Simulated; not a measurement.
# KBe4I: a trial structure relaxed

Where does this trial cell of KBe4I go when cell and atoms are let free?

Computed with an electronic-structure code (DFT PBE, scalar-relativistic, plane waves, PAW, unless a step's input says otherwise).

### Step 1. Starting point

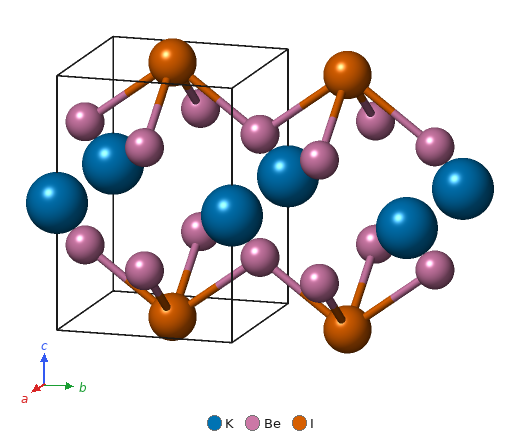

The starting structure, seen slightly off an axis (potassium blue, beryllium pink, iodine orange). 1×2×1 cells are drawn. Atoms on the faces are drawn again on the opposite ones.

Structure file:

```xyz
6
Lattice="4.4302 0.0000 0.0000 0.0000 4.4302 0.0000 0.0000 0.0000 6.2947" Properties=species:S:1:pos:R:3 pbc="T T T"
K     0.0000    0.0000    3.1473
Be    0.0000    2.2151    1.6237
Be    2.2151    0.0000    1.6237
Be    0.0000    2.2151    4.6710
Be    2.2151    0.0000    4.6710
I     2.2151    2.2151    0.0000
```

A structure generator made this guess: species swapped into a database cell of BaSrI4 (P4/mmm, No. 123), with I on the Ba sites, K on the Sr sites and Be on the I sites. Its size is a rough estimate.

### Step 2. The guess as it stands, on a coarse mesh

Input file input.yaml:

```yaml
crystal:
  lattice:
    - [4.43020814, 0.0, 0.0]
    - [0.0, 4.43020814, 0.0]
    - [0.0, 0.0, 6.29467839]
  atoms:
    - { symbol: K, position: [0.0, 0.0, 0.5] }
    - { symbol: Be, position: [0.0, 0.5, 0.257945] }
    - { symbol: Be, position: [0.5, 0.0, 0.257945] }
    - { symbol: Be, position: [0.0, 0.5, 0.742055] }
    - { symbol: Be, position: [0.5, 0.0, 0.742055] }
    - { symbol: I, position: [0.5, 0.5, 0.0] }
basis:
  ecutwfc: 420
kpoints:
  mp_grid: { grid: [4, 4, 4] }
hamiltonian:
  xc: pbe
scf:
  occupations: { method: gaussian, width: 0.1 }
  lower_state_search: "off"
output:
  forces: true
  stress: true
  eigenvalues: true
```

Command:

```sh
> dft run input.yaml --threads 1 --pin off --max-ram 2560MiB --backend cpu --events-out ev --progress --plain --runs-dir out
```

The log of the run, shortened:

```text
[...]
SCF converged after 8 iterations
Free energy (F): -9410.312676 eV
[...]
E sigma→0 (E₀):  -9410.302653 eV
Entropy (-TS):   -0.020047 eV (-3.341 meV/atom)
Fermi energy:    5.835847 eV
[...]
--- Forces (eV/Å), atoms counted from 1 ---
  atom   1  K     -0.00000000     0.00000000     0.00000000
  atom   2  Be     0.00000000     0.00000000    -0.29312498
  atom   3  Be     0.00000000     0.00000000    -0.29312498
  atom   4  Be     0.00000000     0.00000000     0.29312498
  atom   5  Be     0.00000000     0.00000000     0.29312498
  atom   6  I      0.00000000     0.00000000     0.00000000
[...]
--- Stress (GPa, compression-positive) ---
        5.750446       0.000000       0.000000
        0.000000       5.750446       0.000000
        0.000000       0.000000       5.791850
  P = ⅓ Tr σ = 5.7642 GPa (57.642 kbar)
--- Band table (eV; the first three rows and the last of 18) ---
  k-point 0: bands = ["-41.7061", "-41.7035", "-41.6944", "-41.6944", "-41.6934", "-24.2534", "-9.4904", "-8.0860", "-7.9285", "-7.9285", "-0.5448", "0.6875", "0.6875", "1.5848", "4.4454", "4.7571", "5.9413", "5.9413", "6.0281", "7.0208", "8.2662", "8.2970", "8.2970"]
[...]
```

Run time: 1.1 s. Hardware: 1 thread of AMD EPYC 9R45 (Zen 5), shared host; peak memory 0.43 GiB.

Read-out: pressure 5.8 GPa, largest force 0.29 eV/Å, gap on this mesh none (metal). A guess like this is first relaxed loosely on the coarse mesh.

### Step 3. Rough relaxation on the coarse mesh

input.yaml: that of step 2 with these lines changed.

```diff
@@ -25 +25,6 @@
   eigenvalues: true
+relax:
+  adjacent_minimum: "off"
+  f_tol: 0.04
+  max_steps: 70
+  cell: { stress_tol: 0.4 }
```

Command:

```sh
> dft run input.yaml --threads 1 --pin off --max-ram 2560MiB --backend cpu --events-out ev --progress --plain --runs-dir out
```

The log of the run:

```text
Warning: RAYON_NUM_THREADS=1 ignored (pool sized by the plan → 1); use --threads N
Engine: dft, x86_64-unknown-linux-gnu
Pseudopotentials: kind: paw
Pseudopotential: K, paw, valence charge 9, recommended cutoff 420 eV (normal), K.paw
Pseudopotential: Be, paw, valence charge 2, recommended cutoff 420 eV (normal), Be.paw
Pseudopotential: I, paw, valence charge 17, recommended cutoff 420 eV (normal), I.paw
Functional definition: PBE
  parameter kappa = 0.804
  parameter beta = 0.06672455060314922
  exchange = pbe_x(kappa = kappa, mu = beta*pi^2/3)
  correlation = pbe_c(beta = beta)
Crystal: 6 atoms, lattice volume = 123.544 Å³
Basis set: ecut = 420 eV, 2445 PW (Γ), exchange–correlation on 60×60×90 points (8 copies of the dense FFT grid, shifted against one another)
Bands: 23, of which v1, the nominal top of the filled ones, is band 17 counted from 1 (16 counted from 0)
Symmetry: 16 space group operations
Space group: P4/mmm (ITA 123), of the structure as read, at distance tolerance 5.0e-5 Å
k-points: 18 of 64
Non-local potential: K, projectors of the file, l = 0: 3, l = 1: 2, l = 2: 2
Non-local potential: Be, projectors of the file, l = 0: 2, l = 1: 2, l = 2: 1
Non-local potential: I, projectors of the file, l = 0: 2, l = 1: 2, l = 2: 2, l = 3: 2
PAW form: soft (Blöchl's): semilocal exchange-correlation on the pseudo side does not see the compensation charge
PAW one-centre angular grid: K, 110 points (default); XC on 64 Gauss nodes
PAW one-centre angular grid: Be, 110 points (default); XC on 64 Gauss nodes
PAW one-centre angular grid: I, 590 points (default); XC on 64 Gauss nodes
Initial density: superposition of atomic densities (neutral atoms: chi_scale 0, normalization atom), corrected by the library's trained network
Initial wavefunctions: pseudopotential atomic-orbital guess
Functional: x = pbe(κ = 0.804, μ = 0.2195149727645171), c = pbe(β = 0.06672455060314922)
SCF iter   1: F=—  HF=-9410.338147 eV  |F-HF|=—  |Δ(HF+E_count)|=         —  Δρ=5.72e-3  dr2=1.31e-1  ethr=1.77e-3  ⟨swp⟩=8.9  Hψ=2545  notcnv=0
preconditioner: auto → Resta (q_TF=auto, 2.200 Å⁻¹)  ε∞=4.0  [insulator: Δε(μ)=0.121 eV  Ē_g=8.984 eV  σ=0.100 eV  W_gap=0.57  n_scr=20 (ndim 8)  ℏωp=15.7 eV  f_vac=0.000  D(μ)=3.00/eV (n_scr^D=20)  ε∞_Penn≈4.0]
SCF iter   2: F=—  HF=-9410.313622 eV  |F-HF|=—  |Δ(HF+E_count)|=   2.45e-2  Δρ=2.39e-3  dr2=1.22e-2  ethr=3.85e-4  ⟨swp⟩=1.9  Hψ=613  notcnv=0  defer=7
preconditioner: auto → Kerker (q_TF=auto, 2.200 Å⁻¹)  [metal: Δε(μ)=0.077 eV  Ē_g=8.974 eV  σ=0.100 eV  W_gap=0.40  n_scr=20 (ndim 8)  ℏωp=15.7 eV  f_vac=0.000  D(μ)=3.73/eV (n_scr^D=28)]
SCF iter   3: F=—  HF=-9410.312672 eV  |F-HF|=—  |Δ(HF+E_count)|=   9.51e-4  Δρ=1.05e-3  dr2=2.36e-3  ethr=3.57e-5  ⟨swp⟩=2.2  Hψ=594  notcnv=0  defer=7
SCF iter   4: F=—  HF=-9410.312461 eV  |F-HF|=—  |Δ(HF+E_count)|=   2.11e-4  Δρ=2.31e-4  dr2=1.63e-4  ethr=6.94e-6  ⟨swp⟩=2.0  Hψ=479  notcnv=0  defer=7
SCF iter   5: F=—  HF=-9410.312419 eV  |F-HF|=—  |Δ(HF+E_count)|=   4.13e-5  Δρ=8.22e-5  dr2=1.68e-5  ethr=4.80e-7  ⟨swp⟩=2.5  Hψ=567  notcnv=0  defer=7
SCF iter   6: F=—  HF=-9410.312676 eV  |F-HF|=—  |Δ(HF+E_count)|=   2.56e-4  Δρ=2.45e-5  dr2=1.82e-6  ethr=4.93e-8  ⟨swp⟩=2.9  Hψ=679  notcnv=0  defer=7
SCF iter   7: F=—  HF=-9410.312676 eV  |F-HF|=—  |Δ(HF+E_count)|=   6.64e-9  Δρ=6.14e-6  dr2=1.75e-7  ethr=5.35e-9  ⟨swp⟩=2.6  Hψ=657  notcnv=0  defer=7
SCF iter   8: F=-9410.312676 eV  HF=-9410.312676 eV  |F-HF|=1.51e-9  |Δ(HF+E_count)|=   1.31e-8  Δρ=2.12e-6  dr2=1.04e-8  ethr=2.94e-10  ⟨swp⟩=8.9  Hψ=1887  notcnv=0
SCF 1 converged in 8 iterations: F = -9410.312676 eV  dr2 = 1.04e-8
relax step   1: F+E_penalty+E_count = -9410.31267588 eV  Δ(F+E_penalty+E_count) = +0.000e0 eV  max|allowed force component| = 2.931e-1 eV/Å  Δτ_max = 0.0000 Å  P = +5.764 GPa  Ω = 123.544 Å³  (8 SCF iters, dr2 threshold 1.00e-7 eV, accepted)
Crystal: 6 atoms, lattice volume = 142.496 Å³
Basis set: ecut = 420 eV, 2799 PW (Γ), exchange–correlation on 60×60×90 points (8 copies of the dense FFT grid, shifted against one another)
Initial density: handed on by an earlier stage of this run
Initial wavefunctions: those handed on with the density
SCF iter   1: F=—  HF=-9411.286588 eV  |F-HF|=—  |Δ(HF+E_count)|=         —  Δρ=1.49e-2  dr2=2.03e0  ethr=3.10e-3  ⟨swp⟩=7.3  Hψ=2304  notcnv=0
preconditioner: auto → Kerker (q_TF=auto, 2.149 Å⁻¹)  [metal: Δε(μ)=0.008 eV  Ē_g=7.894 eV  σ=0.100 eV  W_gap=0.05  n_scr=28 (ndim 8)  ℏωp=13.9 eV  f_vac=0.000  D(μ)=4.38/eV (n_scr^D=36)]
SCF iter   2: F=—  HF=-9411.007048 eV  |F-HF|=—  |Δ(HF+E_count)|=   2.80e-1  Δρ=7.90e-3  dr2=6.61e-1  ethr=3.10e-3  ⟨swp⟩=2.2  Hψ=613  notcnv=0  defer=9
SCF iter   3: F=—  HF=-9410.879684 eV  |F-HF|=—  |Δ(HF+E_count)|=   1.27e-1  Δρ=2.28e-3  dr2=1.59e-2  ethr=1.95e-3  ⟨swp⟩=2.6  Hψ=574  notcnv=0  defer=13
SCF iter   4: F=—  HF=-9410.880783 eV  |F-HF|=—  |Δ(HF+E_count)|=   1.10e-3  Δρ=1.10e-3  dr2=3.40e-3  ethr=4.67e-5  ⟨swp⟩=2.8  Hψ=824  notcnv=0  defer=14
SCF iter   5: F=—  HF=-9410.880609 eV  |F-HF|=—  |Δ(HF+E_count)|=   1.74e-4  Δρ=3.03e-4  dr2=2.99e-4  ethr=1.00e-5  ⟨swp⟩=2.4  Hψ=674  notcnv=0  defer=14
SCF iter   6: F=—  HF=-9410.881393 eV  |F-HF|=—  |Δ(HF+E_count)|=   7.84e-4  Δρ=1.10e-4  dr2=4.02e-5  ethr=8.79e-7  ⟨swp⟩=2.1  Hψ=645  notcnv=0  defer=14
SCF iter   7: F=—  HF=-9410.881420 eV  |F-HF|=—  |Δ(HF+E_count)|=   2.69e-5  Δρ=3.43e-5  dr2=5.35e-6  ethr=1.18e-7  ⟨swp⟩=2.1  Hψ=511  notcnv=0  defer=14
SCF iter   8: F=—  HF=-9410.881422 eV  |F-HF|=—  |Δ(HF+E_count)|=   1.87e-6  Δρ=1.53e-5  dr2=8.74e-7  ethr=1.57e-8  ⟨swp⟩=2.7  Hψ=642  notcnv=0  defer=14
SCF iter   9: F=-9410.881422 eV  HF=-9410.881422 eV  |F-HF|=1.03e-9  |Δ(HF+E_count)|=   9.69e-8  Δρ=4.47e-6  dr2=5.08e-8  ethr=1.76e-9  ⟨swp⟩=9.6  Hψ=1901  notcnv=0
the search or the solves at the SCF's close seem to have found levels that the self-consistency loop had missed (the run counts 1). By its estimate they hold under 1e-12 electrons; where the run keeps them, the occupations were computed again with them
SCF 2 converged in 9 iterations: F = -9410.881422 eV  dr2 = 5.08e-8
relax step   2: F+E_penalty+E_count = -9410.88142192 eV  Δ(F+E_penalty+E_count) = -5.687e-1 eV  max|allowed force component| = 4.167e-1 eV/Å  Δτ_max = 0.0948 Å  P = +1.962 GPa  Ω = 142.496 Å³  energy of the carried Pulay correction = -1.687e-3 eV  (9 SCF iters, dr2 threshold 6.00e-7 eV, accepted)
Crystal: 6 atoms, lattice volume = 154.297 Å³
Basis set: ecut = 420 eV, 2983 PW (Γ), exchange–correlation on 60×60×90 points (8 copies of the dense FFT grid, shifted against one another)
SCF iter   1: F=—  HF=-9411.609420 eV  |F-HF|=—  |Δ(HF+E_count)|=         —  Δρ=1.16e-2  dr2=1.47e0  ethr=3.10e-3  ⟨swp⟩=8.2  Hψ=2352  notcnv=0
preconditioner: auto → Kerker (q_TF=auto, 2.120 Å⁻¹)  [metal: Δε(μ)=0.051 eV  Ē_g=7.790 eV  σ=0.100 eV  W_gap=0.28  n_scr=28 (ndim 8)  ℏωp=13.4 eV  f_vac=0.005  D(μ)=4.69/eV (n_scr^D=36)]
SCF iter   2: F=—  HF=-9411.439595 eV  |F-HF|=—  |Δ(HF+E_count)|=   1.70e-1  Δρ=5.83e-3  dr2=4.41e-1  ethr=3.10e-3  ⟨swp⟩=1.3  Hψ=563  notcnv=0  defer=1
SCF iter   3: F=—  HF=-9411.363957 eV  |F-HF|=—  |Δ(HF+E_count)|=   7.56e-2  Δρ=1.94e-3  dr2=2.52e-2  ethr=1.30e-3  ⟨swp⟩=2.3  Hψ=549  notcnv=0  defer=13
SCF iter   4: F=—  HF=-9411.360604 eV  |F-HF|=—  |Δ(HF+E_count)|=   3.35e-3  Δρ=9.60e-4  dr2=2.37e-3  ethr=7.42e-5  ⟨swp⟩=2.4  Hψ=694  notcnv=0  defer=17
SCF iter   5: F=—  HF=-9411.360437 eV  |F-HF|=—  |Δ(HF+E_count)|=   1.68e-4  Δρ=3.18e-4  dr2=2.44e-4  ethr=6.97e-6  ⟨swp⟩=2.0  Hψ=683  notcnv=0  defer=17
SCF iter   6: F=—  HF=-9411.361151 eV  |F-HF|=—  |Δ(HF+E_count)|=   7.14e-4  Δρ=1.14e-4  dr2=5.31e-5  ethr=7.18e-7  ⟨swp⟩=2.0  Hψ=603  notcnv=0  defer=17
SCF iter   7: F=—  HF=-9411.361209 eV  |F-HF|=—  |Δ(HF+E_count)|=   5.82e-5  Δρ=4.19e-5  dr2=8.33e-6  ethr=1.56e-7  ⟨swp⟩=2.8  Hψ=708  notcnv=0  defer=17
SCF iter   8: F=—  HF=-9411.361215 eV  |F-HF|=—  |Δ(HF+E_count)|=   5.93e-6  Δρ=1.68e-5  dr2=1.61e-6  ethr=2.45e-8  ⟨swp⟩=2.1  Hψ=508  notcnv=0  defer=17
SCF iter   9: F=-9411.361215 eV  HF=-9411.361215 eV  |F-HF|=8.24e-9  |Δ(HF+E_count)|=   2.41e-7  Δρ=5.26e-6  dr2=1.11e-7  ethr=1.76e-9  ⟨swp⟩=10.8  Hψ=1970  notcnv=0
SCF 3 converged in 9 iterations: F = -9411.361215 eV  dr2 = 1.11e-7
relax step   3: F+E_penalty+E_count = -9411.36121534 eV  Δ(F+E_penalty+E_count) = -4.798e-1 eV  max|allowed force component| = 5.421e-1 eV/Å  Δτ_max = 0.1908 Å  P = +0.444 GPa  Ω = 154.297 Å³  energy of the carried Pulay correction = -2.621e-3 eV  (9 SCF iters, dr2 threshold 6.00e-7 eV, accepted)
[... 13 lines left out ...]
relax step   4: F+E_penalty+E_count = -9411.90265121 eV  Δ(F+E_penalty+E_count) = -5.414e-1 eV  max|allowed force component| = 6.981e-1 eV/Å  Δτ_max = 0.1950 Å  P = -0.355 GPa  Ω = 162.607 Å³  energy of the carried Pulay correction = -3.234e-3 eV  (8 SCF iters, dr2 threshold 6.00e-7 eV, accepted)
[... 12 lines left out ...]
relax step   5: F+E_penalty+E_count = -9412.41231155 eV  Δ(F+E_penalty+E_count) = -5.097e-1 eV  max|allowed force component| = 9.448e-2 eV/Å  Δτ_max = 0.1993 Å  P = +0.604 GPa  Ω = 167.545 Å³  energy of the carried Pulay correction = -3.582e-3 eV  (7 SCF iters, dr2 threshold 6.00e-7 eV, accepted)
[... 11 lines left out ...]
relax step   6: F+E_penalty+E_count = -9412.42906711 eV  Δ(F+E_penalty+E_count) = -1.676e-2 eV  max|allowed force component| = 7.373e-2 eV/Å  Δτ_max = 0.0518 Å  P = -0.245 GPa  Ω = 178.645 Å³  energy of the carried Pulay correction = -4.324e-3 eV  (6 SCF iters, dr2 threshold 6.00e-7 eV, accepted)
[... 11 lines left out ...]
relax step   7: F+E_penalty+E_count = -9412.43343206 eV  Δ(F+E_penalty+E_count) = -4.365e-3 eV  max|allowed force component| = 5.570e-2 eV/Å  Δτ_max = 0.0201 Å  P = -0.124 GPa  Ω = 175.579 Å³  energy of the carried Pulay correction = -4.124e-3 eV  (6 SCF iters, dr2 threshold 3.40e-7 eV, accepted)
[... 10 lines left out ...]
relax step   8: F+E_penalty+E_count = -9412.43421558 eV  Δ(F+E_penalty+E_count) = -7.835e-4 eV  max|allowed force component| = 2.718e-3 eV/Å  Δτ_max = 0.0041 Å  P = -0.016 GPa  Ω = 175.233 Å³  energy of the carried Pulay correction = -4.101e-3 eV  (5 SCF iters, dr2 threshold 1.94e-7 eV, accepted)
Basis set: ecut = 420 eV, 3421 PW (Γ), exchange–correlation on 72×72×100 points (8 copies of the dense FFT grid, shifted against one another)
Initial wavefunctions: pseudopotential atomic-orbital guess (no wavefunctions were taken with the density)
iter 1 solved again at ethr=5.35e-6 eV; its pass at ethr=3.10e-3 eV (dr2=1.82e-3 eV) is discarded
SCF iter   1: F=—  HF=-9412.442760 eV  |F-HF|=—  |Δ(HF+E_count)|=         —  Δρ=1.20e-3  dr2=1.13e-4  ethr=5.35e-6  ⟨swp⟩=2.9  Hψ=3354  notcnv=0
preconditioner: auto → LDOS  [metal: Δε(μ)=0.065 eV  Ē_g=4.949 eV  σ=0.100 eV  W_gap=0.35  n_scr=28 (ndim 8)  ℏωp=10.5 eV  f_vac=0.052  D(μ)=1.73/eV (n_scr^D=6)  β→1.0]
SCF iter   2: F=—  HF=-9412.459029 eV  |F-HF|=—  |Δ(HF+E_count)|=   1.63e-2  Δρ=9.25e-5  dr2=2.40e-5  ethr=3.32e-7  ⟨swp⟩=2.3  Hψ=724  notcnv=0
SCF iter   3: F=—  HF=-9412.458904 eV  |F-HF|=—  |Δ(HF+E_count)|=   1.26e-4  Δρ=3.53e-5  dr2=2.67e-6  ethr=7.06e-8  ⟨swp⟩=2.0  Hψ=716  notcnv=0
SCF iter   4: F=—  HF=-9412.458911 eV  |F-HF|=—  |Δ(HF+E_count)|=   7.24e-6  Δρ=1.00e-5  dr2=4.22e-7  ethr=7.87e-9  ⟨swp⟩=2.1  Hψ=711  notcnv=0
SCF iter   5: F=—  HF=-9412.458912 eV  |F-HF|=—  |Δ(HF+E_count)|=   7.05e-7  Δρ=3.87e-6  dr2=5.89e-8  ethr=1.24e-9  ⟨swp⟩=2.0  Hψ=499  notcnv=0
SCF iter   6: F=-9412.458912 eV  HF=-9412.458912 eV  |F-HF|=1.16e-9  |Δ(HF+E_count)|=   4.84e-8  Δρ=7.18e-7  dr2=1.76e-9  ethr=1.13e-11  ⟨swp⟩=5.2  Hψ=2154  notcnv=0
SCF 9 converged in 6 iterations: F = -9412.458912 eV  dr2 = 1.76e-9
relax step   9: F+E_penalty+E_count = -9412.45891159 eV  Δ(F+E_penalty+E_count) = -2.470e-2 eV  max|allowed force component| = 6.154e-3 eV/Å  Δτ_max = 0.0000 Å  P = +0.213 GPa  Ω = 175.233 Å³  stress off target by 3.75e-1 GPa  SCF on the basis re-selected at this cell (its energy is not comparable with the rows above)  (6 SCF iters)
basis re-selected at this cell: Δ(F+E_penalty+E_count) = -2.470e-2 eV, ΔP = +0.230 GPa vs the last step (what re-selecting the basis moved, of the pressure what is left beyond the Pulay correction that the steps carried, after the strain that the cell walked since its last selection, with what the two solves' SCF thresholds leave and, on support functions, any second-order correction that the steps lacked; it is no measure of the basis error at this ecutwfc). The dense FFT grid was sized anew with the basis: this SCF ran on 36×36×50 points, the steps before it on 30×30×45, so part of this shift can come from that change (see relax.cell in the input reference). This SCF's stress stands 3.75e-1 GPa from its target on what of the cell is left free (relax.cell.stress_tol is 4.00e-1 GPa) and its largest allowed force component is 6.15e-3 eV/Å (relax.f_tol is 4.00e-2 eV/Å): within both
SCF converged after 6 iterations
Free energy (F): -9412.458912 eV
Harris-Foulkes:  -9412.458912 eV  (|F-HF|=1.16e-9)
Internal energy: -9412.450213 eV  (E = F + TS)
E sigma→0 (E₀):  -9412.454562 eV
Entropy (-TS):   -0.008699 eV (-1.450 meV/atom)
Fermi energy:    2.966328 eV
--- Per-component energies (eV) ---
  E_band       = -590.387354
  E_kinetic    = 502.267817
  E_local      = -3557.699552  (includes V_loc(G=0)·N_el)
  E_nonlocal   = -57.039587
  E_hartree    = 1665.313062
  E_xc         = -330.850006
  E_vxc        = -361.771174  (∫ρ·V_xc dr)
  E_paw        = -5833.886831  (= ΣΔE_a)
  E_vpaw       = -446.771598  (= ΣTr[D̂ρ^β])
  E_aug_tail   = 0.000013  (compensation charges beyond the density's cutoff)
  E_ewald      = -1800.555128
  E_smearing   = -0.008699  (= −TS)
  E_closure    = -0.000000  (closes the sum)
  Σ components = -9412.458912   (vs F -9412.458912, Δ=0.00e0)
--- Forces (eV/Å), atoms counted from 1 ---
  atom   1  K     -0.00000000    -0.00000000     0.00000000
  atom   2  Be     0.00000000     0.00000000    -0.00615431
  atom   3  Be     0.00000000     0.00000000    -0.00615431
  atom   4  Be     0.00000000     0.00000000     0.00615431
  atom   5  Be     0.00000000     0.00000000     0.00615431
  atom   6  I     -0.00000000     0.00000000     0.00000000
  max |Σ_I F_I| component: 5.55e-17 eV/Å
--- Stress (GPa, compression-positive) ---
        0.132329       0.000000       0.000000
        0.000000       0.132329       0.000000
        0.000000       0.000000       0.374832
  P = ⅓ Tr σ = 0.2132 GPa (2.132 kbar)
--- Band table (eV; the first three rows and the last of 18) ---
  k-point 0: bands = ["-44.1600", "-44.1559", "-44.1023", "-44.1023", "-44.0825", "-27.6582", "-11.9598", "-11.1666", "-11.1666", "-11.1284", "-2.7027", "-2.7027", "-2.4153", "-0.3066", "0.3269", "1.8584", "3.3081", "4.3825", "4.3825", "4.5277", "4.6261", "5.1945", "5.1945"]
  k-point 1: bands = ["-44.1600", "-44.1559", "-44.1023", "-44.1023", "-44.0825", "-27.6582", "-11.9610", "-11.1666", "-11.1666", "-11.1265", "-2.7030", "-2.7030", "-2.4691", "-0.2006", "0.3329", "2.0029", "3.1250", "4.0740", "4.3936", "4.3936", "5.1400", "5.1400", "5.2280"]
  k-point 2: bands = ["-44.1600", "-44.1559", "-44.1023", "-44.1023", "-44.0825", "-27.6582", "-11.9622", "-11.1666", "-11.1666", "-11.1246", "-2.7033", "-2.7033", "-2.5189", "-0.0984", "0.3389", "2.2333", "2.8595", "3.8911", "4.4072", "4.4072", "5.0837", "5.0837", "5.5902"]
  k-point 17: bands = ["-44.1600", "-44.1559", "-44.1022", "-44.1022", "-44.0824", "-27.6566", "-11.8038", "-11.1913", "-11.1913", "-11.1208", "-3.9416", "-3.9416", "-2.0552", "1.2957", "1.9949", "1.9949", "3.6824", "3.7915", "3.7915", "5.3538", "5.3538", "5.3611", "5.3813"]
--- Relaxed structure (8 steps of the walk, 8 accepted, 1 SCFs on fresh bases) ---
  F+E_penalty+E_count = -9412.45891159 eV   max|allowed force component| = 6.154e-3 eV/Å   (the final SCF, on the basis selected at the relaxed cell)
  cell:  # Å, volume = 175.2326 Å³
    - [4.884629169434495, -2.2163637754744084e-33, 0.0]
    - [-2.2163637754744084e-33, 4.884629169434495, 0.0]
    - [0.0, 0.0, 7.344320645188401]
  atoms:
    - { symbol: K, position: [1.0503065976252174e-34, -3.6227228374030664e-35, 0.49999999999999994] }
    - { symbol: Be, position: [-4.575668758773077e-34, 0.5, 0.14423361750342598] }
    - { symbol: Be, position: [0.5, -4.27481294813562e-34, 0.14423361750342598] }
    - { symbol: Be, position: [7.497338122094312e-35, 0.5, 0.8557663824965739] }
    - { symbol: Be, position: [0.5, 3.5502683806550046e-34, 0.8557663824965739] }
    - { symbol: I, position: [0.5, 0.5, -8.267571598571251e-19] }
```

It took 9.9 s on 1 thread of AMD EPYC 9R45 (Zen 5), shared host; peak memory 0.49 GiB.

Step by step:

| step | energy from step 1 (eV/cell) | largest force component (eV/Å) | pressure (GPa) | volume (Å³) |
| --- | --- | --- | --- | --- |
| 1 | 0.0000 | 0.2931 | 5.76 | 123.54 |
| 2 | -0.5687 | 0.4167 | 1.96 | 142.50 |
| 3 | -1.0485 | 0.5421 | 0.44 | 154.30 |
| 4 | -1.5900 | 0.6981 | -0.35 | 162.61 |
| 5 | -2.0996 | 0.0945 | 0.60 | 167.54 |
| 6 | -2.1164 | 0.0737 | -0.25 | 178.65 |
| 7 | -2.1208 | 0.0557 | -0.12 | 175.58 |
| 8 | -2.1215 | 0.0027 | -0.02 | 175.23 |
| 9 | -2.1462 | 0.0062 | 0.21 | 175.23 |

Step 1 is the start. Step 9 repeats the geometry before it on a plane-wave basis chosen anew for that cell, so its energy need not be comparable with the rows above.

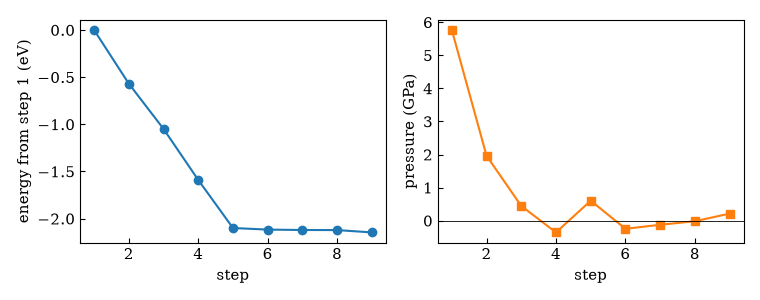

Energy and pressure along the relaxation.

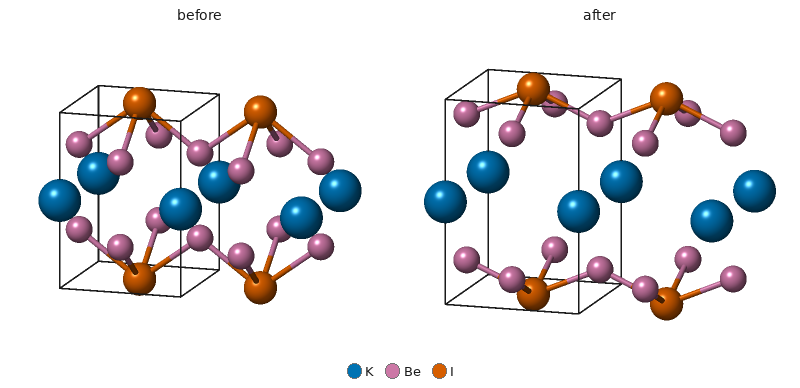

Before and after, at one scale.

|  | before | after | change |
| --- | --- | --- | --- |
| a (Å) | 4.430 | 4.885 | +10.3 % |
| b (Å) | 4.430 | 4.885 | +10.3 % |
| c (Å) | 6.295 | 7.344 | +16.7 % |
| volume (Å³/atom) | 20.59 | 29.21 | +41.8 % |
| shortest distance (Å) | 2.689 | 2.119 | -21.2 % |
| space group (0.01 Å) | P4/mmm | P4/mmm | same |

The run keeps the 16 symmetry operations of the start, so it could not have lowered the symmetry.

(Continued in part 2 of 3.)
